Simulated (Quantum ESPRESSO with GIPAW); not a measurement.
# Why C(2) and C(1) differ in the NMR of Al₄C₃

Al₄C₃ (space group R3̄m, No. 166). The magnetic shielding tensors come from a GIPAW calculation (PBEsol, Quantum ESPRESSO), after the atoms had been relaxed in the given cell. The method adds up four parts: the currents of the core electrons, of the valence electrons as smooth waves, and two corrections for what these waves miss close to the nucleus, one diamagnetic and one paramagnetic.

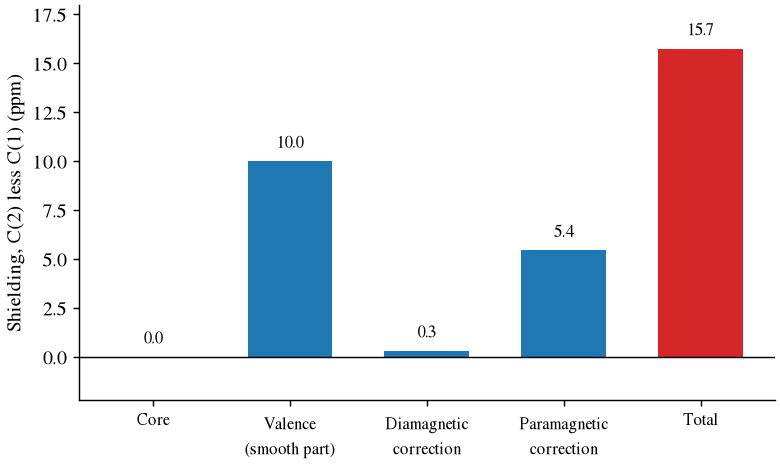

| site | neighbours | core | valence | diamagnetic corr. | paramagnetic corr. | shielding (ppm) |
| --- | --- | --- | --- | --- | --- | --- |
| C(1) | six Al at 2.16 Å | 200.0 | −23.4 | 4.3 | −78.3 | 102.6 |
| C(2) | five Al at 1.92 to 2.17 Å | 200.0 | −13.4 | 4.6 | −72.9 | 118.3 |

C(2) is shielded by 15.7 ppm more than C(1). Most of this, 10.0 ppm, comes from the smooth valence part. The core, though it shields strongly, is taken from the free atom and drops out of the difference.

Measured cost of this study's runs, whether or not they are used above (PBEsol, Al4C3, 7 atoms, k-mesh 10×10×10, cutoff 55 Ry), all on 4 MPI ranks of Arm Neoverse V1, shared host:

| program | run | wall time |
| --- | --- | --- |
| Quantum ESPRESSO's pw.x | SCF | 7.1 min |
| Quantum ESPRESSO's gipaw.x | NMR shieldings | 53 min |

Each time is that of one step. Some steps read the files of earlier runs, which need not all be listed here.

[This study's Quantum ESPRESSO runs used a patched development version (8.0dev).]
